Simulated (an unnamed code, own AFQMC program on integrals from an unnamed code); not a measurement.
# GaBN (doublet): quantum Monte Carlo beside coupled cluster at angle B1–N2–Ga3 = 161.6°, cc-pVDZ

How near does AFQMC come to the top of the ladder for GaBN (doublet)?

Computed with the unnamed code, Gaussian basis, and an in-house AFQMC program on its integrals; all values are calculated. Level: cc-pVDZ, frozen cores.

To be run: PBE (unrestricted); r2SCAN (unrestricted); PBE0 (unrestricted); B3LYP (unrestricted); wB97M-V (unrestricted); B2PLYP (unrestricted); CCSD(T) on UHF; CCSDT(Q) on UHF; Phaseless AFQMC, CISD trial on UHF; Phaseless AFQMC, single-determinant trial on UHF; Free-projection AFQMC, CISD trial on UHF.

12 further runs of the same task are left out: 4 that didn't finish, 8 set aside as unsound or not needed. Runs told in other sessions of the task aren't counted.

### 1 The geometry

The geometry derives from a PBE0/def2-TZVP stationary point (not a proven minimum). One angle is set to the value named; bond lengths are kept. No spin-orbit coupling is included. The filled d shell of Ga may be among the frozen orbitals whatever the setting's name suggests.

3 atoms, charge 0, spin multiplicity 2.

Atoms are counted from 1 here; the program's logs count them from 0.

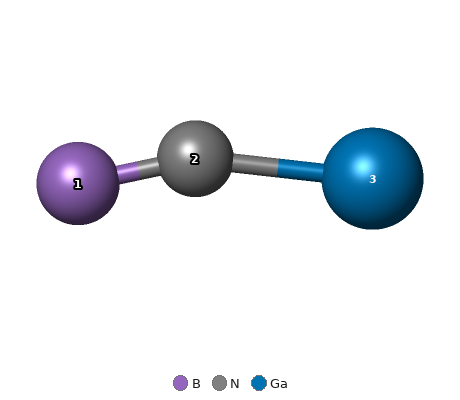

The structure; boron purple, nitrogen grey, gallium blue; atoms are numbered from 1 in the order of the file.

### 2 PBE (unrestricted)

in.yaml reads:

```yaml
crystal:
  periodic: [false, false, false]
  atoms:
    - {symbol: B, position_ang: [0.034449, 0.000000, -1.448326]}
    - {symbol: N, position_ang: [-0.167321, 0.000000, -0.202560]}
    - {symbol: Ga, position_ang: [0.132872, 0.000000, 1.650887]}
basis:
  gaussian: {orbitals: cc-pVDZ}
magnetization: {spin_polarized: true, initial_magnetization: 1}
hamiltonian: {xc: {name: PBE}}
output: {orbitals: {seedname: orbitals}}
```

Command:

```console
$ dft run in.yaml --threads 1 --pin off --events-out ev --progress --plain --max-ram 1382MiB
```

What it wrote:

```text
Functional definition: PBE
  name "PBE"
  cite "Perdew, Burke & Ernzerhof, Phys. Rev. Lett. 77, 3865 (1996) doi:10.1103/PhysRevLett.77.3865"
  parent pbe
  parameter kappa = 0.804
  parameter beta = 0.06672455060314922
  exchange = pbe_x(kappa = kappa, mu = beta*pi^2/3)
  correlation = pbe_c(beta = beta)
730 factors; their error is unknown
mean field evaluation 1: about -54515.6346 eV, gradient 5.2e1 eV
mean field evaluation 2: about -54340.3529 eV, gradient 1.3e2 eV
mean field evaluation 4: about -54505.6940 eV, gradient 4.3e1 eV
mean field evaluation 8: about -54531.1966 eV, gradient 5.1e-1 eV
mean field evaluation 16: about -54531.1767 eV, gradient 3.8e-4 eV
mean field -54531.17674951 eV, -2003.9837829855 hartree, gradient 1.7e-5 eV, S^2 0.760638; 0 other end points of the search recorded, 0 dependent functions left out
reference -54531.17678067 eV, -2003.9837841304 hartree; 22, 21 occupied and 33, 34 virtual orbitals, 730 factors
Total energy: -54531.17678067 eV, -2003.9837841304 hartree
```

Wall time 0.72 s (1 thread of Intel Xeon 6975P-C (Granite Rapids), shared host).

From the report: ⟨S²⟩ of the determinant 0.761 (pure doublet: 0.75).

### 3 r2SCAN (unrestricted)

Changes to in.yaml since step 2:

```diff
@@ -9,3 +9,2 @@
 magnetization: {spin_polarized: true, initial_magnetization: 1}
-hamiltonian: {xc: {name: PBE}}
-output: {orbitals: {seedname: orbitals}}
+hamiltonian: {xc: {name: r2SCAN}}
```

Launched as before.

What it wrote:

```text
Functional definition: r2SCAN
  name "r2SCAN"
  cite "Furness, Kaplan, Ning, Perdew & Sun, J. Phys. Chem. Lett. 11, 8208 (2020) doi:10.1021/acs.jpclett.0c02405"
  cite "Furness, Kaplan, Ning, Perdew & Sun, J. Phys. Chem. Lett. 11, 9248 (2020) doi:10.1021/acs.jpclett.0c03077"
  parent r2scan
  parameter k0 = 0.174
  parameter k1 = 0.065
  parameter a1 = 4.9479
  exchange = r2scan_x(k0 = k0, k1 = k1, a1 = a1)
  correlation = r2scan_c
730 factors; their error is unknown
mean field evaluation 1: about -54527.2457 eV, gradient 4.8e1 eV
mean field evaluation 2: about -54381.4916 eV, gradient 1.2e2 eV
mean field evaluation 4: about -54518.3413 eV, gradient 3.9e1 eV
mean field evaluation 8: about -54540.2678 eV, gradient 4.3e-1 eV
mean field evaluation 16: about -54540.2487 eV, gradient 1.3e-3 eV
mean field -54540.24869912 eV, -2004.3171709842 hartree, gradient 3.8e-5 eV, S^2 0.769301; 0 other end points of the search recorded, 0 dependent functions left out
reference -54540.24871143 eV, -2004.3171714368 hartree; 22, 21 occupied and 33, 34 virtual orbitals, 730 factors
Total energy: -54540.24871143 eV, -2004.3171714368 hartree
```

Run time: 1.8 s. Hardware: 1 thread of Intel Xeon 6975P-C (Granite Rapids), shared host.

From the report: ⟨S²⟩ of the determinant 0.769 (pure doublet: 0.75).

### 4 PBE0 (unrestricted)

Changes to in.yaml since step 3:

```diff
@@ -9,2 +9,3 @@
 magnetization: {spin_polarized: true, initial_magnetization: 1}
-hamiltonian: {xc: {name: r2SCAN}}
+hamiltonian: {xc: {name: PBE0}}
+output: {orbitals: {seedname: orbitals}}
```

Launched as before.

What it wrote:

```text
Functional definition: PBE0
  name "PBE0"
  cite "Adamo & Barone, J. Chem. Phys. 110, 6158 (1999) doi:10.1063/1.478522"
  cite "Perdew, Burke & Ernzerhof, Phys. Rev. Lett. 77, 3865 (1996) doi:10.1103/PhysRevLett.77.3865"
  parent pbe
  parameter a = 0.25
  parameter kappa = 0.804
  parameter beta = 0.06672455060314922
  exchange = (1 - a)*pbe_x(kappa = kappa, mu = beta*pi^2/3) + a*exact_x
  correlation = pbe_c(beta = beta)
593 factors; integrals over basis functions are off by at most 1.2e-3 eV
mean field evaluation 1: about -54521.5384 eV, gradient 4.4e1 eV
mean field evaluation 2: about -54414.7765 eV, gradient 1.1e2 eV
mean field evaluation 4: about -54529.1132 eV, gradient 2.0e1 eV
mean field evaluation 8: about -54532.1540 eV, gradient 4.4e-1 eV
mean field evaluation 16: about -54532.2136 eV, gradient 3.4e-3 eV
mean field -54532.21364911 eV, -2004.0218883428 hartree, gradient 3.9e-5 eV, S^2 0.765141; 0 other end points of the search recorded, 0 dependent functions left out
reference -54532.21367284 eV, -2004.0218892149 hartree; 22, 21 occupied and 33, 34 virtual orbitals, 593 factors
Total energy: -54532.21367284 eV, -2004.0218892149 hartree
```

Wall time 1.2 s (1 thread of Intel Xeon 6975P-C (Granite Rapids), shared host).

From the report: ⟨S²⟩ of the determinant 0.765 (pure doublet: 0.75).

### 5 B3LYP (unrestricted)

Changes to in.yaml since step 4:

```diff
@@ -9,3 +9,2 @@
 magnetization: {spin_polarized: true, initial_magnetization: 1}
-hamiltonian: {xc: {name: PBE0}}
-output: {orbitals: {seedname: orbitals}}
+hamiltonian: {xc: {name: B3LYP}}
```

Launched as before.

What it wrote, shortened:

```text
Functional definition: B3LYP
  name "B3LYP"
  cite "Stephens, Devlin, Chabalowski & Frisch, J. Phys. Chem. 98, 11623 (1994) doi:10.1021/j100096a001"
  cite "Becke, Phys. Rev. A 38, 3098 (1988) doi:10.1103/PhysRevA.38.3098"
  cite "Lee, Yang & Parr, Phys. Rev. B 37, 785 (1988) doi:10.1103/PhysRevB.37.785"
  cite "Vosko, Wilk & Nusair, Can. J. Phys. 58, 1200 (1980) doi:10.1139/p80-159"
[...]
593 factors; integrals over basis functions are off by at most 1.2e-3 eV
[...]
mean field -54543.36409614 eV, -2004.4316597129 hartree, gradient 8.5e-5 eV, S^2 0.758870; 0 other end points of the search recorded, 0 dependent functions left out
reference -54543.36429019 eV, -2004.4316668442 hartree; 22, 21 occupied and 33, 34 virtual orbitals, 593 factors
Total energy: -54543.36429019 eV, -2004.4316668442 hartree
```

It took 1.1 s on 1 thread of Intel Xeon 6975P-C (Granite Rapids), shared host.

From the report: ⟨S²⟩ of the determinant 0.759 (pure doublet: 0.75).

### 6 wB97M-V (unrestricted)

Changes to in.yaml since step 5:

```diff
@@ -9,2 +9,3 @@
 magnetization: {spin_polarized: true, initial_magnetization: 1}
-hamiltonian: {xc: {name: B3LYP}}
+hamiltonian: {xc: {name: wB97M-V}}
+output: {orbitals: {seedname: orbitals}}
```

Launched as before.

What it wrote, shortened:

```text
Functional definition: wB97M-V
  name "wB97M-V"
  cite "Mardirossian & Head-Gordon, J. Chem. Phys. 144, 214110 (2016) doi:10.1063/1.4952647"
  cite "Becke, J. Chem. Phys. 107, 8554 (1997) doi:10.1063/1.475007"
  cite "Vydrov & Van Voorhis, J. Chem. Phys. 133, 244103 (2010) doi:10.1063/1.3521275"
  # Of w^i u^j: cxij and so on, Table III.
[...]
  gx(w, u) = 1 - cx + cx01*u + cx10*w
  gss(w, u) = css00 + css04*u^4 + css10*w + css20*w^2 + css43*w^4*u^3
  gos(w, u) = cos00 + cos10*w + (cos20 + cos21*u)*w^2 + (cos60 + cos61*u)*w^6
[...]
      + integral(e_c_pw_mod_opposite_spin*gos(b97_w_opposite, b97_u_opposite)) + vv10(b, c)
593 factors; integrals over basis functions are off by at most 1.2e-3 eV
157 factors; integrals over basis functions are off by at most 8.2e-6 eV
[...]
mean field -54538.45006891 eV, -2004.2510725434 hartree, gradient 8.4e-5 eV, S^2 0.761282; 0 other end points of the search recorded, 0 dependent functions left out
reference -54538.45010479 eV, -2004.2510738617 hartree; 22, 21 occupied and 33, 34 virtual orbitals, 593 factors
Total energy: -54538.45010479 eV, -2004.2510738617 hartree
```

It took 4.2 s on 1 thread of Intel Xeon 6975P-C (Granite Rapids), shared host; peak memory 0.25 GiB.

From the report: ⟨S²⟩ of the determinant 0.761 (pure doublet: 0.75).

### 7 B2PLYP (unrestricted)

Changes to in.yaml since step 6:

```diff
@@ -9,3 +9,3 @@
 magnetization: {spin_polarized: true, initial_magnetization: 1}
-hamiltonian: {xc: {name: wB97M-V}}
-output: {orbitals: {seedname: orbitals}}
+hamiltonian: {xc: {name: B2PLYP}}
+correlation: {electrons: outside_noble_gas}
```

Launched as before.

What it wrote, shortened:

```text
Functional definition: B2PLYP
  name "B2PLYP"
  cite "Grimme, J. Chem. Phys. 124, 034108 (2006) doi:10.1063/1.2148954"
  cite "Becke, Phys. Rev. A 38, 3098 (1988) doi:10.1103/PhysRevA.38.3098"
  cite "Lee, Yang & Parr, Phys. Rev. B 37, 785 (1988) doi:10.1103/PhysRevB.37.785"
[...]
593 factors; integrals over basis functions are off by at most 1.2e-3 eV
[...]
mean field -54526.09529503 eV, -2003.7970429775 hartree, gradient 4.1e-6 eV, S^2 0.767842; 2 other end points of the search recorded, 0 dependent functions left out
16 core orbitals not correlated: weight in the atoms' cores, before any rotation towards them, 0.919 or more for the frozen orbitals, at most 0.076 for the correlated occupied ones
reference -54526.09541865 eV, -2003.7970475206 hartree; 6, 5 occupied and 33, 34 virtual orbitals, 593 factors
second order -9.07110343 eV of doubles, -0.00000000 eV of singles
Total energy: -54528.54461658 eV, -2003.8870538842 hartree
```

Run time: 2.6 s. Hardware: 1 thread of Intel Xeon 6975P-C (Granite Rapids), shared host.

From the report: ⟨S²⟩ of the determinant 0.768 (pure doublet: 0.75).

### 8 CCSD(T) on UHF

Changes to in.yaml since step 7:

```diff
@@ -9,3 +9,2 @@
 magnetization: {spin_polarized: true, initial_magnetization: 1}
-hamiltonian: {xc: {name: B2PLYP}}
-correlation: {electrons: outside_noble_gas}
+correlation: {method: ccsd_t, electrons: outside_noble_gas, hamiltonian_folder: ham}
```

The command is unchanged.

What it wrote, shortened:

```text
Functional definition: HF
  name "HF"
  cite "Fock, Z. Phys. 61, 126 (1930) doi:10.1007/BF01340294"
  parent pbe
[...]
593 factors; integrals over basis functions are off by at most 1.2e-3 eV
[...]
mean field -54486.13020953 eV, -2002.3283531747 hartree, gradient 3.3e-6 eV, S^2 0.826941; 13 other end points of the search recorded, 0 dependent functions left out
determinant -54486.13020953 eV, -2002.3283531747 hartree, with singles and doubles -54493.56301342 eV, -2002.6015036794 hartree
determinant -54484.06688691 eV, -2002.2525274669 hartree, with singles and doubles -54491.04495669 eV, -2002.5089668014 hartree
determinant -54484.05923418 eV, -2002.2522462342 hartree, with singles and doubles -54491.05928667 eV, -2002.5094934185 hartree
determinant -54483.56710642 eV, -2002.2341608726 hartree, with singles and doubles -54490.37326728 eV, -2002.4842826709 hartree
determinant -54483.56387017 eV, -2002.2340419428 hartree, with singles and doubles -54490.36076177 eV, -2002.4838231019 hartree
determinant -54482.95295474 eV, -2002.2115912150 hartree, with singles and doubles -54490.43635055 eV, -2002.4866009383 hartree
16 core orbitals not correlated: weight in the atoms' cores, before any rotation towards them, 0.953 or more for the frozen orbitals, at most 0.044 for the correlated occupied ones
reference -54486.13020953 eV, -2002.3283531747 hartree; 6, 5 occupied and 33, 34 virtual orbitals, 593 factors
second order -6.92885678 eV of doubles, -0.00000000 eV of singles
cycle   1  -7.43343376 eV  change   -6.3e-4 eV  update   2.3e-3
[...]
cycle  10  -7.43592979 eV  change   -1.7e-6 eV  update   3.8e-6
perturbative correction -0.33805494 eV, -0.0124232900 hartree
Total energy: -54493.90419426 eV, -2002.6140418441 hartree
```

Run time: 8.5 s. Hardware: 1 thread of Intel Xeon 6975P-C (Granite Rapids), shared host.

From the report: ⟨S²⟩ of the determinant 0.827 (pure doublet: 0.75); correlation -7.7740 eV; T1 0.031; largest double amplitude 0.09.

This run also writes the integrals to the folder ham.

[end of part 1 of 2]
